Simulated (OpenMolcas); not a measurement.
**Nd³⁺ among point charges: CASSCF levels and susceptibility**

Aim: the splitting of the states of Nd³⁺ in the field of 8 point charges, its lowest levels with spin-orbit coupling and its magnetic susceptibility.

The numbers are computed with OpenMolcas 26.06 (state-averaged CASSCF, spin-orbit coupling by RASSI with atomic mean-field integrals), except any that are marked as measured or tabulated.

### Step 1. The atom as given

```
Species                           : Nd³⁺ (neodymium, Z = 60, 57 electrons)
Basis                             : ANO-RCC-VDZP [7s6p4d2f1g], 68 functions
Scalar Hamiltonian                : DKH2, point nucleus
Inactive shells                   : 1s 2s 2p 3s 3p 3d 4s 4p 4d 5s 5p
Active space                      : 3 electrons in 7 orbitals (4f)
Some configurations of this space : 4f³
Orbitals                          : optimised for the highest spin of each parity, averaged over all roots
```

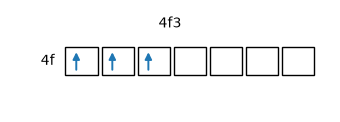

Occupation of the outer shells (arrows by Hund's rule).

The ion sits among 8 point charges of -1.5 e arranged as a cube (Oh), 2.64 Å from the ion.

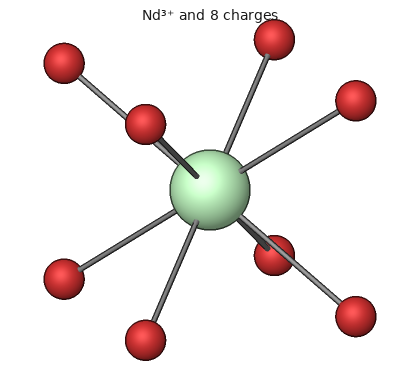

The ion and the point charges (red).

Each step is its own input file, run in one work folder so that later steps find the files of earlier ones. Labels, J, g values, rates, χT and fits are worked out afterwards by a script from the matrices that RASSI stores. The input lists half of the charges; inversion (Group=XYZ) makes the rest.

### Step 2. One- and two-electron integrals

The input, a.inp:

```
&GATEWAY
Coord
1

Nd 0.0 0.0 0.0
Basis=ANO-RCC-VDZP
Group=XYZ
NoMove
AngMom=0.0 0.0 0.0
AMFI
XField
4 Angstrom 0
1.524205 1.524205 1.524205 -1.500000
1.524205 1.524205 -1.524205 -1.500000
1.524205 -1.524205 1.524205 -1.500000
1.524205 -1.524205 -1.524205 -1.500000
&SEWARD
```

Run with:

```
$ OMP_NUM_THREADS=1 MOLCAS_MEM=2252 MOLCAS_PROJECT=a pymolcas a.inp > a.log
```

The program printed:

```text
Basis set label: ND.ANO-RCC...7S6P4D2F1G.

      Electronic valence basis set:
      ------------------
      Associated Effective Charge  60.000000 au
      Associated Actual Charge     60.000000 au
      Nuclear Model: Point charge

      Shell  nPrim  nBasis  Cartesian Spherical Contaminant
         s      25       7        X
         p      22       6        X
         d      15       4                 X
         f      11       2                 X
         g       4       1                 X
                  Relativistic Douglas-Kroll-Hess integrals:
                    - DKH order of Hamiltonian: 2
                    - DKH order of Properties : 0
                  Atomic mean-field integrals
```

### Step 3. CASSCF: quartets of odd parity, 35 roots

The input, a.inp:

```
&RASSCF
FileOrb=start.orb
Symmetry=2
Spin=4
nActEl=3 0 0
Inactive=15 12
Ras2=0 7
CIRoot=35 35 1
SDav=35
CIMx=300
Iter=120 100
PrWF=0.3
OrbListing=Nothing
MaxOrb=0
>>> COPY $Project.JobIph JOB001
```

start.orb holds the contracted functions of the basis, ordered by shell, or the orbitals of the step before.

The program printed, shortened:

```text
[...]
      Number of active orbitals                  7
[...]
      Spin quantum number                      1.5
[...]
      Active orbitals                            0   7
[...]
      Number of CSFs                            35
      Number of root(s) required                35
[...]
      Convergence after  9 iterations
[...]
      Natural orbitals and occupation numbers for root  1
      sym 2:   0.433756   0.201696   0.499011   0.499011   0.499011   0.433756   0.433756
      Natural orbitals and occupation numbers for root  2
      sym 2:   0.214721   0.016140   0.421479   0.714062   0.779222   0.279962   0.574413
      Natural orbitals and occupation numbers for root  3
      sym 2:   0.199743   0.108859   0.452147   0.762345   0.604903   0.343419   0.528583
::    RASSCF root number  1 Total energy:  -9621.95400233
::    RASSCF root number  2 Total energy:  -9621.95389854
::    RASSCF root number  3 Total energy:  -9621.95389854
[...]
::    RASSCF root number 27 Total energy:  -9621.84927070
::    RASSCF root number 28 Total energy:  -9621.84804201
::    RASSCF root number 29 Total energy:  -9621.84804201
::    RASSCF root number 30 Total energy:  -9621.84804201
```

### Step 4. CASSCF: doublets of odd parity, 112 roots

The input, a.inp:

```
&RASSCF
FileOrb=start.orb
Symmetry=2
Spin=2
nActEl=3 0 0
Inactive=15 12
Ras2=0 7
CIRoot=112 112 1
SDav=112
CIMx=300
Iter=120 100
PrWF=0.3
OrbListing=Nothing
MaxOrb=0
CIOnly
>>> COPY $Project.JobIph JOB002
```

Run with:

```
$ OMP_NUM_THREADS=1 MOLCAS_MEM=2252 MOLCAS_PROJECT=a pymolcas a.inp > a.log
```

The program printed, shortened:

```text
[...]
      Number of active orbitals                  7
[...]
      Spin quantum number                      0.5
[...]
      Active orbitals                            0   7
[...]
      Number of CSFs                           112
      Number of root(s) required               112
[...]
      Natural orbitals and occupation numbers for root  1
      sym 2:   0.412210   0.390333   0.428226   0.427757   0.477581   0.411949   0.451945
      Natural orbitals and occupation numbers for root  2
      sym 2:   0.429528   0.389620   0.411520   0.475024   0.415786   0.455584   0.422938
      Natural orbitals and occupation numbers for root  3
      sym 2:   0.455589   0.389632   0.475140   0.423693   0.428776   0.411921   0.415251
::    RASSCF root number  1 Total energy:  -9621.88828521
::    RASSCF root number  2 Total energy:  -9621.88828521
::    RASSCF root number  3 Total energy:  -9621.88828521
[...]
::    RASSCF root number 27 Total energy:  -9621.85487757
::    RASSCF root number 28 Total energy:  -9621.85487757
::    RASSCF root number 29 Total energy:  -9621.85478668
::    RASSCF root number 30 Total energy:  -9621.85423426
```

CIOnly: the orbitals of an earlier block are kept, and only the CI is solved.

### Step 5. State interaction with spin-orbit coupling

The input, a.inp:

```
&RASSI
NrOfJobIphs=2 35 89
1 2 3 4 5 6 7 8 9 10 11 12 13 14 15 16 17 18 19 20 21 22 23 24 25 26 27
28 29 30 31 32 33 34 35
1 2 3 4 5 6 7 8 9 10 11 12 13 14 15 16 17 18 19 20 21 22 23 24 25 26 27
28 29 30 31 32 33 34 35 36 37 38 39 40 41 42 43 44 45 46 47 48 49 50 51
52 53 54 55 56 57 58 59 60 61 62 63 64 65 66 67 68 69 70 71 72 73 74 75
76 77 78 79 80 81 82 83 84 85 86 87 88 89
IphNames
JOB001
JOB002
EJob
SpinOrbit
DIPRint=1.0
SOCoupling=1000.0
Subsets=2
Property=9
'ANGMOM' 1 'ANGMOM' 2 'ANGMOM' 3 'MLTPL  1' 1 'MLTPL  1' 2 'MLTPL  1' 3
'AMFI' 1 'AMFI' 2 'AMFI' 3
SOProperty=3
'ANGMOM' 1 'ANGMOM' 2 'ANGMOM' 3
```

The program printed, shortened:

```text
SPIN-FREE ENERGIES:
  (Shifted by EMIN (a.u.) =      -9621.9540023318)
 SF State       Relative EMIN(au)   Rel lowest level(eV)    D:o, cm**(-1)      L_eff
     1             0.0000000000        0.0000000000              0.0000         6.0
     2             0.0001037906        0.0028242865             22.7794         6.0
     3             0.0001037906        0.0028242865             22.7794         6.0
     4             0.0001037906        0.0028242865             22.7794         6.0
     5             0.0001919160        0.0052223014             42.1207         6.0
     6             0.0001919160        0.0052223014             42.1207         6.0
     7             0.0001919160        0.0052223014             42.1207         6.0
     8             0.0002507635        0.0068236224             55.0362         6.0
     9             0.0008230626        0.0223966739            180.6414         6.0
    10             0.0008230626        0.0223966739            180.6414         6.0
[...]
Eigenvalues of complex Hamiltonian:
   -----------------------------------
  (Shifted by EMIN (a.u.) =      -9621.9540023318)
 SO State       Relative EMIN(au)   Rel lowest level(eV)    D:o, cm**(-1)     J-value
     1            -0.0168362639        0.0000000000              0.0000         3.4
     2            -0.0168362639        0.0000000000              0.0000         3.4
     3            -0.0168362639        0.0000000000              0.0000         3.7
     4            -0.0168362639        0.0000000000              0.0000         3.8
     5            -0.0165751330        0.0071057341             57.3116         3.8
     6            -0.0165751330        0.0071057341             57.3116         3.8
     7            -0.0165751330        0.0071057340             57.3116         3.4
     8            -0.0165751330        0.0071057340             57.3116         3.4
     9            -0.0161780030        0.0179121908            144.4716         3.6
    10            -0.0161780030        0.0179121908            144.4716         3.6
    11            -0.0077323058        0.2477313182           1998.0878         4.4
[...]
```

These steps took 26 s in all on 1 thread, shared host.

States without spin-orbit coupling:

```csv
state,degeneracy,E (cm-1),free-ion L (%)
4A1,1,0,I (100)
4T1,3,23,I (100)
4T2,3,42,I (100)
4A2,1,55,I (100)
4T2,3,181,I (100)
4E,2,185,I (100)
2T1,3,14423,H (100)
2E,2,14438,H (100)
2T2,3,14502,H (100)
2T1,3,14533,H (100)
4A2,1,14565,F (100)
4T2,3,14699,F (100)
4A1,1,14701,S (100)
4T1,3,14751,F (100)
2T2,3,19209,G (99)
2E,2,19232,G (99)
2T1,3,19245,G (100)
2A1,1,19260,G (100)
2T1,3,21704,K (100)
2E,2,21741,K (99)
2T2,3,21755,K (100)
2A2,1,21775,K (100)
doublet,6,21897,K (100)
4A1,1,22909,G (100)
```

With spin-orbit coupling:

```
E (cm-1)  Degeneracy  Label  2S+1     J  abs mJ (%)               g
     0.0           4     Γ8     4  4.50    5/2 (45)                
    57.3           4     Γ8     4  4.50    3/2 (45)                
   144.5           2     Γ6     4  4.50    1/2 (58)  2.68 2.68 2.68
    1998           2     Γ6     4  5.50    7/2 (73)  3.52 3.52 3.52
    2015           4     Γ8     4  5.50    9/2 (38)                
    2055           2     Γ7     4  5.50    3/2 (46)  3.52 3.52 3.52
    2092           4     Γ8     4  5.50    1/2 (42)                
    4146           2     Γ6     4  6.50    9/2 (69)  5.51 5.51 5.51
    4162           4     Γ8     4  6.50    7/2 (38)                
    4182           2     Γ7     4  6.50    5/2 (62)  1.13 1.13 1.13
    4237           2     Γ7     4  6.50    3/2 (59)  0.42 0.42 0.42
    4252           4     Γ8     4  6.50    1/2 (43)                
    6399           4     Γ8     4  7.50    9/2 (40)                
    6417           4     Γ8     4  7.50    7/2 (38)                
    6511           2     Γ7     4  7.50   13/2 (40)  6.81 6.81 6.81
    6532           4     Γ8     4  7.50    3/2 (31)                
    6545           2     Γ6     4  7.50    1/2 (52)  5.99 5.99 5.99
   15864           4     Γ8     2  4.41    7/2 (46)                
   15911           4     Γ8     4  3.18    1/2 (37)                
   15913           2     Γ6     2  4.50    1/2 (58)  3.51 3.51 3.51
   15941           4     Γ8     2  3.55    3/2 (44)                
   17029           4     Γ8     4  2.50    1/2 (50)                
   17069           2     Γ7     4  2.50    3/2 (83)  1.66 1.66 1.66
   17936           4     Γ8     4  1.51    1/2 (50)
```

The table of states holds 24 of 51 computed; the rest, higher up, is left out. Principal g values are given for doublets only; a zero marks a field direction without first-order Zeeman splitting.

Powder χT (cm³ K/mol): 1.10 at 2 K, 1.14 at 5 K, 1.21 at 10 K, 1.34 at 20 K, 1.52 at 50 K, 1.61 at 100 K, 1.65 at 150 K, 1.67 at 200 K, 1.68 at 250 K, 1.69 at 300 K.

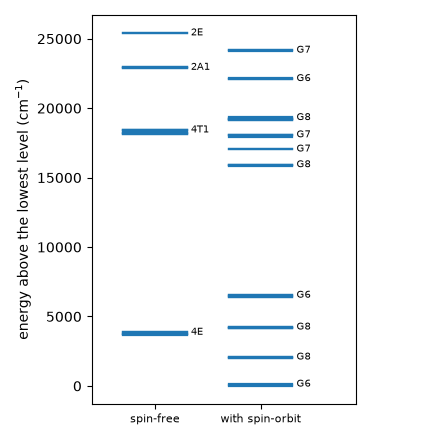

The states in the field without (left) and with (right) spin-orbit coupling.

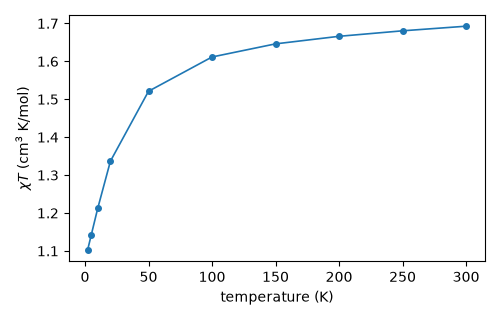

χT against temperature.

Stevens parameters of the J = 9/2 multiplet, 144 cm⁻¹ wide (cm⁻¹): B40 = 2.567e-02, B44 = 1.283e-01, B60 = -1.975e-04, B64 = 4.147e-03.

Orbitals of the lowest block (energies include the constant potential of the surroundings):

```csv
shell,space,energy (hartree),mean occupation,⟨r²⟩ (bohr²)
1s,inactive,-1606.0356,2.000,0.000726
2s,inactive,-262.9981,2.000,0.0119
2p,inactive,-235.1623,6.000,0.00957
3s,inactive,-57.8842,2.000,0.0804
3p,inactive,-48.8600,6.000,0.0804
3d,inactive,-36.1435,10.000,0.0684
4s,inactive,-11.2846,2.000,0.415
4p,inactive,-8.2096,6.000,0.467
4d,inactive,-3.6698,10.000,0.576
4f,RAS2,,3.000,1.10
5s,inactive,-0.4553,2.000,2.43
5p,inactive,0.4175,6.000,3.13
```

### Step 6. Results

| quantity | value |
| --- | --- |
| method | CASSCF |
| spin-free ground state | 4A1, 1-fold in its orbital part |
| first state of the same spin within the active space | 4T1 at 22.8 cm⁻¹ |
| lowest level | 4-fold Γ8 |
| next level | 57.3 cm⁻¹ |
| χT at 300 K | 1.69 cm³ K/mol |
| effective moment at 300 K | 3.68 μB |

**Reading.** The spin-free ground state (4A1) comes to 100 % from free-ion I terms and keeps the highest spin of the shell. The doublets rest on orbitals optimised for another spin in at least one step, which raises them against the optimised states. Not all states of the active space went into the spin-orbit step. High states of lower spin are left out of the spin-orbit mixing, and CASSCF puts spin-flip levels too high. Point charges carry no covalency, so the field is a model and not that of real ligands.
